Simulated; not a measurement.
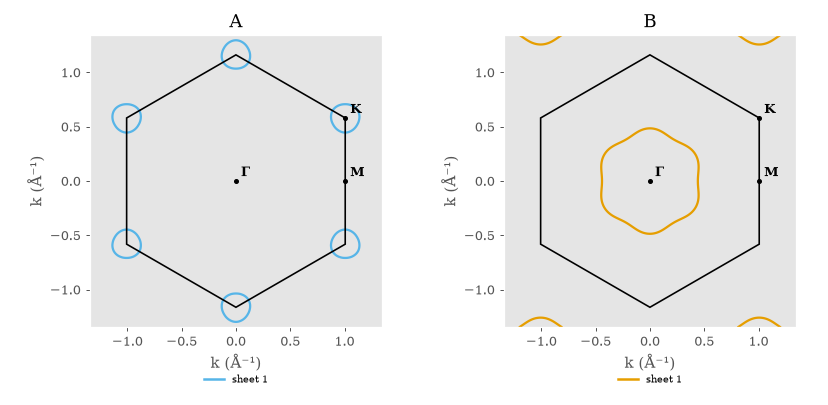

Constant-energy contours of a HfBrN monolayer (space group of the slab cell P-3m1) near its two band edges (0.30 eV into the valence band, 0.10 eV into the conduction band), in unknown order.

The calculation used an electronic-structure code, DFT PBE, scalar-relativistic, plane waves, PAW; levels and slopes on a dense k mesh at the converged density. No spin polarisation. Mesh 54×54×1, interpolated with the band slopes. Cell and positions as given, without relaxation. The cell comes from a database of computed structures, not from a measurement.

Masses come from a second pass at points close to the extrema; at the energies drawn a band may no longer be parabolic.

### Which panel shows the holes and which the electrons?

B shows the valence band (holes), A the conduction band (electrons).

### Describe the extrema and the gap.

Valence band (extrema up to 0.30 eV from the edge): six equivalent maxima on the K–Γ line, nearly flat in one direction, with mass 0.81 mₑ across. Band 38 forms the valence edge. The surfaces also take in Γ, where this band lies 0.08 eV below its edge, so they needn't be separate pockets.
Conduction band (extrema up to 0.10 eV from the edge): two equivalent minima at K, mass 0.66 mₑ in all directions. Band 39 forms the conduction edge.
The gap is indirect, 2.03 eV at this level of theory, which underestimates gaps and can reorder valleys that lie close.

Spin-orbit coupling, left out here, can change the gap, its kind, the place of the band edges and the masses, since the compound holds Hf and Br.

The run behind this (6 atoms in its input) took 75 s of wall time on 2 threads of Arm Neoverse V2, with a peak memory of 1.3 GiB. Command: `dft run input.yaml --threads 2 --pin off --max-ram 5120MiB --backend cpu --events-out ev --progress --plain --runs-dir out`. The host was shared, so the time is rough. The program was a development build.
